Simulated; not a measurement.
## Ta₄MoN₆: geometry relaxation (part 1 of 2)

System: Ta₄MoN₆ (defect cell, 11 atoms in the cell).
Method: DFT PBE, scalar-relativistic, plane waves, PAW, no spin polarisation.

The structure derives from an entry of the Crystallography Open Database. It belongs to a series of runs on one base structure; here: Mo after trading places with the vacancy, charge +0, atoms relaxed.

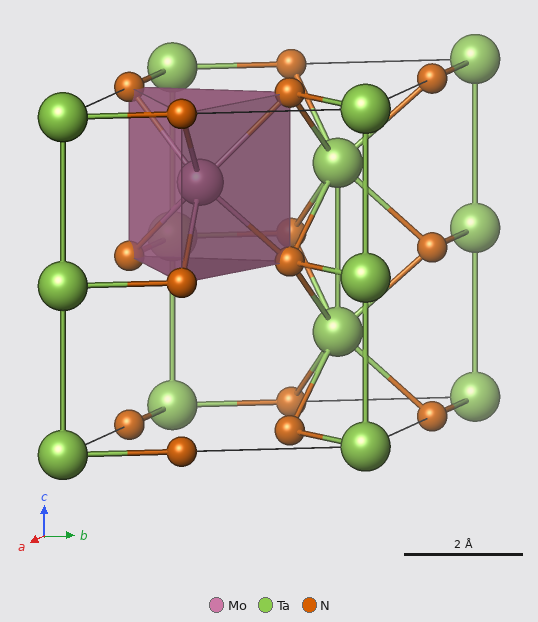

The input geometry (polyhedral view of the cell of the calculation, seen slightly off an axis; polyhedra are completed across the faces of the cell). An atom can appear more than once, as a periodic image.

### Input
```yaml
crystal:
  lattice:
    - [-2.6129454175, -4.5257542204, 0.0]
    - [-2.6129454174, 4.5257542204, 0.0]
    - [0.0, 0.0, -5.8452939249]
  atoms:
    - { symbol: Mo, position: [0.6666666667, 0.3333333333, -0.25] }
    - { symbol: Ta, position: [0.3333333333, 0.6666666667, 0.25] }
    - { symbol: Ta, position: [0.3333333333, 0.6666666667, 0.75] }
    - { symbol: Ta, position: [1.0, 0.0, 0.5] }
    - { symbol: Ta, position: [1.0, 0.0, 0.0] }
    - { symbol: "N", position: [0.6075052365, 0.6075052365, 0.5] }
    - { symbol: "N", position: [0.6075052365, 0.6075052365, 0.0] }
    - { symbol: "N", position: [0.3924947635, 0.0, 0.5] }
    - { symbol: "N", position: [0.3924947635, 0.0, 0.0] }
    - { symbol: "N", position: [0.0, 0.3924947635, 0.5] }
    - { symbol: "N", position: [0.0, 0.3924947635, 0.0] }
basis:
  ecutwfc: 420
  xc_grid: 2
kpoints:
  mp_grid: { grid: [5, 5, 4], shift: [0.0, 0.0, 0.5] }
hamiltonian:
  xc: pbe
scf:
  occupations: { method: gaussian, width: 0.1 }
output:
  forces: true
  stress: false
  eigenvalues: true
  write_density: true
  write_potential: true
  elf: true
  volumetric_format: npy
relax:
  adjacent_minimum: "off"
  f_tol: 0.02
  max_steps: 60
```

Machine: 4 threads of Intel Xeon (Sapphire Rapids), 192 GiB of memory available, shared host.

Run as:
```bash
dft run input.yaml --threads 4 --pin off --max-ram 10240MiB --backend cpu --events-out ev --progress --plain --runs-dir out
```

### What the program printed
```
Engine: dft, x86_64-unknown-linux-gnu
Pseudopotentials: kind: paw
Pseudopotential: Mo, paw, valence charge 14, recommended cutoff 420 eV (normal), Mo.paw
Pseudopotential: Ta, paw, valence charge 13, recommended cutoff 420 eV (normal), Ta.paw
Pseudopotential: N, paw, valence charge 5, recommended cutoff 420 eV (normal), N.paw
Functional definition: PBE
  parameter kappa = 0.804
  parameter beta = 0.06672455060314922
  exchange = pbe_x(kappa = kappa, mu = beta*pi^2/3)
  correlation = pbe_c(beta = beta)
Crystal: 11 atoms, lattice volume = 138.248 Å³
Basis set: ecut = 420 eV, 2629 PW (Γ), exchange–correlation on 72×72×80 points (8 copies of the dense FFT grid, shifted against one another)
Bands: 59, of which v1, the nominal top of the filled ones, is band 48 counted from 1 (47 counted from 0)
Symmetry: 6 space group operations
Space group: P-6 (ITA 174), of the structure as read, at distance tolerance 5.2e-5 Å
k-points: 10 of 100 (time reversal used)
Non-local potential: Mo, projectors of the file, l = 0: 3, l = 1: 2, l = 2: 2, l = 3: 1
Non-local potential: Ta, projectors of the file, l = 0: 3, l = 1: 2, l = 2: 2, l = 3: 1
Non-local potential: N, projectors of the file, l = 0: 2, l = 1: 2, l = 2: 1
PAW form: soft (Blöchl's): semilocal exchange-correlation on the pseudo side does not see the compensation charge
PAW one-centre angular grid: Mo, 590 points (default); XC on 64 Gauss nodes
PAW one-centre angular grid: Ta, 590 points (default); XC on 64 Gauss nodes
PAW one-centre angular grid: N, 110 points (default); XC on 64 Gauss nodes
Initial density: superposition of atomic densities (neutral atoms: chi_scale 0, normalization atom), corrected by the library's trained network
Initial wavefunctions: pseudopotential atomic-orbital guess
Functional: x = pbe(κ = 0.804, μ = 0.2195149727645171), c = pbe(β = 0.06672455060314922)
SCF iter   1: F=—  HF=-46996.539093 eV  |F-HF|=—  |Δ(HF+E_count)|=         —  Δρ=1.24e-2  dr2=3.88e-1  ethr=1.77e-3  ⟨swp⟩=6.3  Hψ=2377  notcnv=0
preconditioner: auto → LDOS  [metal: Δε(μ)=0.073 eV  Ē_g=8.339 eV  σ=0.100 eV  W_gap=0.40  n_scr=40 (ndim 8)  ℏωp=23.6 eV  f_vac=0.015  D(μ)=4.21/eV (n_scr^D=22)  β→1.0]
SCF iter   2: F=—  HF=-46996.516484 eV  |F-HF|=—  |Δ(HF+E_count)|=   2.26e-2  Δρ=7.96e-3  dr2=1.49e-1  ethr=4.05e-4  ⟨swp⟩=2.0  Hψ=954  notcnv=0  defer=47
SCF iter   3: F=—  HF=-46996.494195 eV  |F-HF|=—  |Δ(HF+E_count)|=   2.23e-2  Δρ=2.57e-3  dr2=1.93e-2  ethr=1.56e-4  ⟨swp⟩=2.0  Hψ=825  notcnv=0  defer=47
SCF iter   4: F=—  HF=-46996.492384 eV  |F-HF|=—  |Δ(HF+E_count)|=   1.81e-3  Δρ=8.38e-4  dr2=1.78e-3  ethr=2.01e-5  ⟨swp⟩=1.8  Hψ=566  notcnv=0  defer=47
SCF iter   5: F=—  HF=-46996.492248 eV  |F-HF|=—  |Δ(HF+E_count)|=   1.36e-4  Δρ=2.77e-4  dr2=2.22e-4  ethr=1.85e-6  ⟨swp⟩=2.4  Hψ=766  notcnv=0  defer=43
SCF iter   6: F=—  HF=-46996.492236 eV  |F-HF|=—  |Δ(HF+E_count)|=   1.22e-5  Δρ=7.52e-5  dr2=1.66e-5  ethr=2.31e-7  ⟨swp⟩=2.0  Hψ=700  notcnv=0  defer=43
SCF iter   7: F=-46996.492235 eV  HF=-46996.492235 eV  |F-HF|=4.92e-7  |Δ(HF+E_count)|=   6.29e-7  Δρ=2.23e-5  dr2=8.00e-7  ethr=1.04e-8  ⟨swp⟩=18.8  Hψ=5222  notcnv=0
SCF 1 converged in 7 iterations: F = -46996.492235 eV  dr2 = 8.00e-7
  greatest PAW one-centre occupation: 1.000 electrons in one spin orbital (limit 2), on the Ta atom at site 4 (counted from 0), in its partial waves of l = 0
relax step   1: F+E_penalty+E_count = -46996.49223475 eV  Δ(F+E_penalty+E_count) = +0.000e0 eV  max|allowed force component| = 1.171e0 eV/Å  Δτ_max = 0.0000 Å  (7 SCF iters, dr2 threshold 1.00e-5 eV, accepted)
Initial density: handed on by an earlier stage of this run
Initial wavefunctions: those handed on with the density
iter 1 solved again at ethr=2.42e-3 eV; its pass at ethr=3.10e-3 eV (dr2=2.32e0 eV) is discarded
SCF iter   1: F=—  HF=-46996.876305 eV  |F-HF|=—  |Δ(HF+E_count)|=         —  Δρ=2.62e-2  dr2=2.38e0  ethr=2.42e-3  ⟨swp⟩=1.0  Hψ=2319  notcnv=0  defer=38
preconditioner: auto → LDOS  [metal: Δε(μ)=0.065 eV  Ē_g=8.544 eV  σ=0.100 eV  W_gap=0.34  n_scr=40 (ndim 8)  ℏωp=23.6 eV  f_vac=0.028  D(μ)=3.41/eV (n_scr^D=20)  β→1.0]
SCF iter   2: F=—  HF=-46996.751768 eV  |F-HF|=—  |Δ(HF+E_count)|=   1.25e-1  Δρ=1.73e-2  dr2=1.38e0  ethr=2.42e-3  ⟨swp⟩=3.7  Hψ=1078  notcnv=0  defer=38
SCF iter   3: F=—  HF=-46996.452740 eV  |F-HF|=—  |Δ(HF+E_count)|=   2.99e-1  Δρ=2.97e-3  dr2=2.29e-2  ethr=1.43e-3  ⟨swp⟩=3.0  Hψ=1104  notcnv=0  defer=49
SCF iter   4: F=—  HF=-46996.451593 eV  |F-HF|=—  |Δ(HF+E_count)|=   1.15e-3  Δρ=8.51e-4  dr2=1.84e-3  ethr=2.38e-5  ⟨swp⟩=2.0  Hψ=875  notcnv=0  defer=49
SCF iter   5: F=—  HF=-46996.451482 eV  |F-HF|=—  |Δ(HF+E_count)|=   1.11e-4  Δρ=3.06e-4  dr2=2.31e-4  ethr=1.91e-6  ⟨swp⟩=2.0  Hψ=794  notcnv=0  defer=49
SCF iter   6: F=—  HF=-46996.451471 eV  |F-HF|=—  |Δ(HF+E_count)|=   1.10e-5  Δρ=1.31e-4  dr2=2.27e-5  ethr=8.93e-8  ⟨swp⟩=19.8  Hψ=6127  notcnv=0
SCF iter   7: F=-46996.451470 eV  HF=-46996.451474 eV  |F-HF|=3.45e-6  |Δ(HF+E_count)|=   2.34e-6  Δρ=4.97e-5  dr2=4.37e-6  ethr=2.37e-8  ⟨swp⟩=13.0  Hψ=4993  notcnv=0
SCF 2 converged in 7 iterations: F = -46996.451470 eV  dr2 = 4.37e-6
relax step   2: F+E_penalty+E_count = -46996.45147036 eV  Δ(F+E_penalty+E_count) = +4.076e-2 eV  max|allowed force component| = 3.132e0 eV/Å  Δτ_max = 0.1952 Å  (7 SCF iters, dr2 threshold 8.57e-5 eV, rejected (line search))
iter 1 solved again at ethr=6.16e-4 eV; its pass at ethr=3.10e-3 eV (dr2=5.91e-1 eV) is discarded
SCF iter   1: F=—  HF=-46996.981639 eV  |F-HF|=—  |Δ(HF+E_count)|=         —  Δρ=1.34e-2  dr2=5.91e-1  ethr=6.16e-4  ⟨swp⟩=1.0  Hψ=1860  notcnv=0  defer=41
preconditioner: auto → LDOS  [metal: Δε(μ)=0.086 eV  Ē_g=8.462 eV  σ=0.100 eV  W_gap=0.45  n_scr=40 (ndim 8)  ℏωp=23.6 eV  f_vac=0.021  D(μ)=3.72/eV (n_scr^D=22)  β→1.0]
SCF iter   2: F=—  HF=-46997.007824 eV  |F-HF|=—  |Δ(HF+E_count)|=   2.62e-2  Δρ=1.21e-2  dr2=6.23e-1  ethr=6.15e-4  ⟨swp⟩=3.0  Hψ=1063  notcnv=0  defer=41
SCF iter   3: F=—  HF=-46996.868950 eV  |F-HF|=—  |Δ(HF+E_count)|=   1.39e-1  Δρ=1.91e-3  dr2=3.97e-3  ethr=6.15e-4  ⟨swp⟩=2.8  Hψ=1030  notcnv=0  defer=41
SCF iter   4: F=—  HF=-46996.869698 eV  |F-HF|=—  |Δ(HF+E_count)|=   7.48e-4  Δρ=1.03e-3  dr2=2.29e-3  ethr=4.13e-6  ⟨swp⟩=2.0  Hψ=942  notcnv=0  defer=41
SCF iter   5: F=—  HF=-46996.869445 eV  |F-HF|=—  |Δ(HF+E_count)|=   2.53e-4  Δρ=2.94e-4  dr2=1.52e-4  ethr=2.38e-6  ⟨swp⟩=2.0  Hψ=764  notcnv=0  defer=41
SCF iter   6: F=—  HF=-46996.869449 eV  |F-HF|=—  |Δ(HF+E_count)|=   3.11e-6  Δρ=1.14e-4  dr2=1.52e-5  ethr=1.59e-7  ⟨swp⟩=2.0  Hψ=805  notcnv=0  defer=41
SCF iter   7: F=—  HF=-46996.869479 eV  |F-HF|=—  |Δ(HF+E_count)|=   3.00e-5  Δρ=4.10e-5  dr2=5.86e-6  ethr=1.58e-8  ⟨swp⟩=2.0  Hψ=918  notcnv=0  defer=41
SCF iter   8: F=-46996.869478 eV  HF=-46996.869478 eV  |F-HF|=1.96e-8  |Δ(HF+E_count)|=   3.98e-7  Δρ=9.96e-6  dr2=8.83e-8  ethr=1.04e-10  ⟨swp⟩=18.5  Hψ=5002  notcnv=0
SCF 3 converged in 8 iterations: F = -46996.869478 eV  dr2 = 8.83e-8
relax step   3: F+E_penalty+E_count = -46996.86947816 eV  Δ(F+E_penalty+E_count) = -3.772e-1 eV  max|allowed force component| = 5.954e-1 eV/Å  Δτ_max = 0.0944 Å  (8 SCF iters, accepted)
SCF iter   1: F=—  HF=-46996.903983 eV  |F-HF|=—  |Δ(HF+E_count)|=         —  Δρ=5.62e-3  dr2=6.22e-2  ethr=1.56e-3  ⟨swp⟩=2.7  Hψ=928  notcnv=0  defer=41
preconditioner: auto → LDOS  [metal: Δε(μ)=0.092 eV  Ē_g=8.451 eV  σ=0.100 eV  W_gap=0.48  n_scr=40 (ndim 8)  ℏωp=23.6 eV  f_vac=0.021  D(μ)=3.70/eV (n_scr^D=22)  β→1.0]
SCF iter   2: F=—  HF=-46996.904863 eV  |F-HF|=—  |Δ(HF+E_count)|=   8.80e-4  Δρ=4.26e-3  dr2=6.75e-2  ethr=6.48e-5  ⟨swp⟩=2.0  Hψ=1106  notcnv=0  defer=41
SCF iter   3: F=—  HF=-46996.889981 eV  |F-HF|=—  |Δ(HF+E_count)|=   1.49e-2  Δρ=1.14e-3  dr2=3.59e-3  ethr=6.48e-5  ⟨swp⟩=2.0  Hψ=917  notcnv=0  defer=41
SCF iter   4: F=—  HF=-46996.889375 eV  |F-HF|=—  |Δ(HF+E_count)|=   6.07e-4  Δρ=2.60e-4  dr2=1.25e-4  ethr=3.74e-6  ⟨swp⟩=2.0  Hψ=837  notcnv=0  defer=41
SCF iter   5: F=-46996.889348 eV  HF=-46996.889351 eV  |F-HF|=2.44e-6  |Δ(HF+E_count)|=   2.42e-5  Δρ=5.91e-5  dr2=5.27e-6  ethr=2.31e-8  ⟨swp⟩=18.0  Hψ=5769  notcnv=0
SCF 4 converged in 5 iterations: F = -46996.889348 eV  dr2 = 5.27e-6
relax step   4: F+E_penalty+E_count = -46996.88934806 eV  Δ(F+E_penalty+E_count) = -1.987e-2 eV  max|allowed force component| = 2.849e-1 eV/Å  Δτ_max = 0.0306 Å  (5 SCF iters, dr2 threshold 2.22e-5 eV, accepted)
SCF iter   1: F=—  HF=-46996.902714 eV  |F-HF|=—  |Δ(HF+E_count)|=         —  Δρ=2.07e-3  dr2=1.01e-2  ethr=1.14e-4  ⟨swp⟩=2.0  Hψ=1009  notcnv=0  defer=44
preconditioner: auto → LDOS  [metal: Δε(μ)=0.091 eV  Ē_g=8.448 eV  σ=0.100 eV  W_gap=0.48  n_scr=40 (ndim 8)  ℏωp=23.6 eV  f_vac=0.021  D(μ)=3.60/eV (n_scr^D=22)  β→1.0]
SCF iter   2: F=—  HF=-46996.901746 eV  |F-HF|=—  |Δ(HF+E_count)|=   9.68e-4  Δρ=1.22e-3  dr2=4.06e-3  ethr=1.05e-5  ⟨swp⟩=2.0  Hψ=949  notcnv=0  defer=44
SCF iter   3: F=—  HF=-46996.900949 eV  |F-HF|=—  |Δ(HF+E_count)|=   7.97e-4  Δρ=3.90e-4  dr2=5.23e-4  ethr=4.23e-6  ⟨swp⟩=2.0  Hψ=885  notcnv=0  defer=44
SCF iter   4: F=—  HF=-46996.900882 eV  |F-HF|=—  |Δ(HF+E_count)|=   6.73e-5  Δρ=1.34e-4  dr2=5.97e-5  ethr=5.45e-7  ⟨swp⟩=2.6  Hψ=829  notcnv=0  defer=44
SCF iter   5: F=-46996.900872 eV  HF=-46996.900877 eV  |F-HF|=5.91e-6  |Δ(HF+E_count)|=   4.17e-6  Δρ=6.18e-5  dr2=7.29e-6  ethr=1.93e-8  ⟨swp⟩=18.3  Hψ=5412  notcnv=0
SCF 5 converged in 5 iterations: F = -46996.900872 eV  dr2 = 7.29e-6
  Residual-converged pass: ⟨swp⟩=1.0  Hψ=630  notcnv=0  max |occ|·‖R‖ = 7.0e-9 eV (tolerance 1.0e-8 eV)  dr2=7.29e-6  dr2_onsite=2.06e-7  max |Δocc| = 7.4e-11
relax step   5: F+E_penalty+E_count = -46996.90087154 eV  Δ(F+E_penalty+E_count) = -1.152e-2 eV  max|allowed force component| = 1.751e-2 eV/Å  Δτ_max = 0.0138 Å  (5 SCF iters, dr2 threshold 1.86e-5 eV, accepted)
iter 1 solved again at ethr=7.57e-9 eV; its pass at ethr=3.10e-3 eV (dr2=7.27e-6 eV) is discarded
SCF iter   1: F=—  HF=-46996.900865 eV  |F-HF|=—  |Δ(HF+E_count)|=         —  Δρ=6.18e-5  dr2=7.27e-6  ethr=7.57e-9  ⟨swp⟩=1.0  Hψ=1440  notcnv=0
preconditioner: auto → LDOS  [metal: Δε(μ)=0.092 eV  Ē_g=8.445 eV  σ=0.100 eV  W_gap=0.48  n_scr=40 (ndim 8)  ℏωp=23.6 eV  f_vac=0.021  D(μ)=3.60/eV (n_scr^D=22)  β→1.0]
SCF iter   2: F=—  HF=-46996.900879 eV  |F-HF|=—  |Δ(HF+E_count)|=   1.39e-5  Δρ=7.73e-5  dr2=1.18e-5  ethr=7.57e-9  ⟨swp⟩=2.1  Hψ=903  notcnv=0
SCF iter   3: F=—  HF=-46996.900876 eV  |F-HF|=—  |Δ(HF+E_count)|=   2.30e-6  Δρ=1.03e-5  dr2=2.50e-7  ethr=7.57e-9  ⟨swp⟩=2.0  Hψ=826  notcnv=0
SCF iter   4: F=-46996.900876 eV  HF=-46996.900876 eV  |F-HF|=9.06e-9  |Δ(HF+E_count)|=   7.76e-9  Δρ=2.05e-6  dr2=1.05e-8  ethr=1.04e-10  ⟨swp⟩=10.6  Hψ=4047  notcnv=0
SCF 6 converged in 4 iterations: F = -46996.900876 eV  dr2 = 1.05e-8
relax step   6: F+E_penalty+E_count = -46996.90087646 eV  Δ(F+E_penalty+E_count) = -4.928e-6 eV  max|allowed force component| = 1.767e-2 eV/Å  Δτ_max = 0.0000 Å  (4 SCF iters, accepted)
```

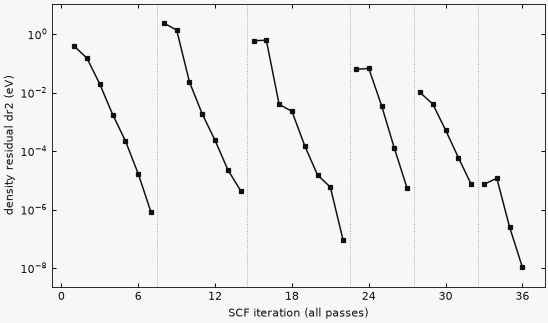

Convergence of the self-consistent field: density residual dr2 against the SCF iteration. The dotted lines part the SCF passes of the relaxation: geometry steps, rejected trials and re-solves on a re-selected basis. The 6 passes take 4 to 8 iterations each, 36 in all.

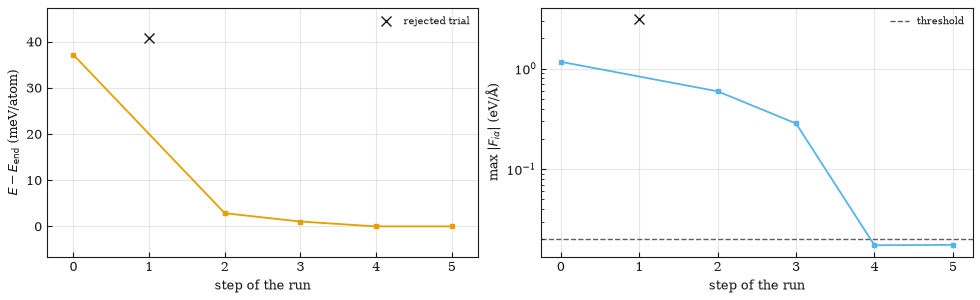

Progress of the relaxation, step by step (the first geometry is step 0 here and step 1 in the log).

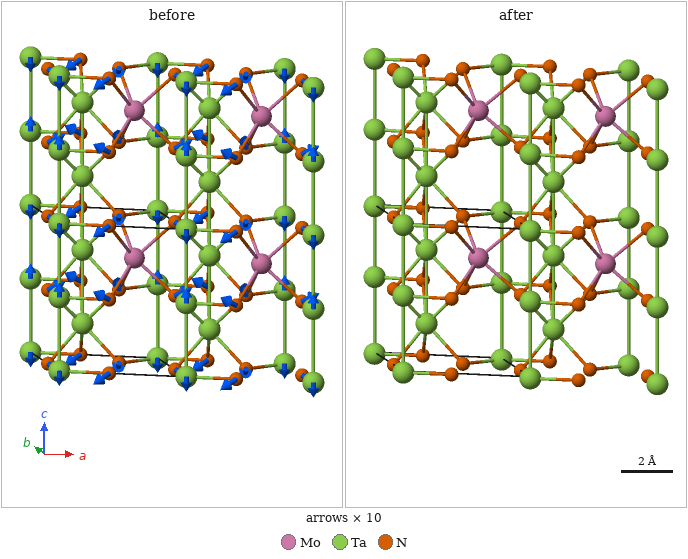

Before (left) and after (right) the relaxation, at one scale (ball-and-stick view of the cell of the calculation, repeated 2 × 1 × 2, seen slightly off an axis). The blue arrows give the displacements, magnified 10 times. The largest moves, 0.085 Å, are those of N6, N7, N8, N9, N10 and N11. Largest moves by element: N 0.085 Å, Ta 0.060 Å. Mo stays in place. The cell stays as it was. Distances before and after: Ta4–Ta5 2.923 → 3.042 Å, Ta3–N10 2.174 → 2.121 Å, Ta4–N10 2.051 → 2.005 Å, Mo1–N10 2.174 → 2.204 Å. Among the angles that change: N6–Mo1–N7 84.5° → 80.5°, N6–Mo1–N8 79.8° → 82.8°, Ta2–N11–Ta5 105.0° → 107.9°. Over 5 geometry steps the energy falls by 37.1 meV per atom. The largest force component goes from 1.2 to 0.018 eV/Å. The line search rejected the trial step at point 1 (counted from 0) and went back. (Atoms are counted from 1 in the order of the input.)

The PBE relaxation behind this (11 atoms in its input) took 17 s (wall time) on 4 threads of Intel Xeon Platinum 8488C (Sapphire Rapids). The machine was shared, and the program was a development build.
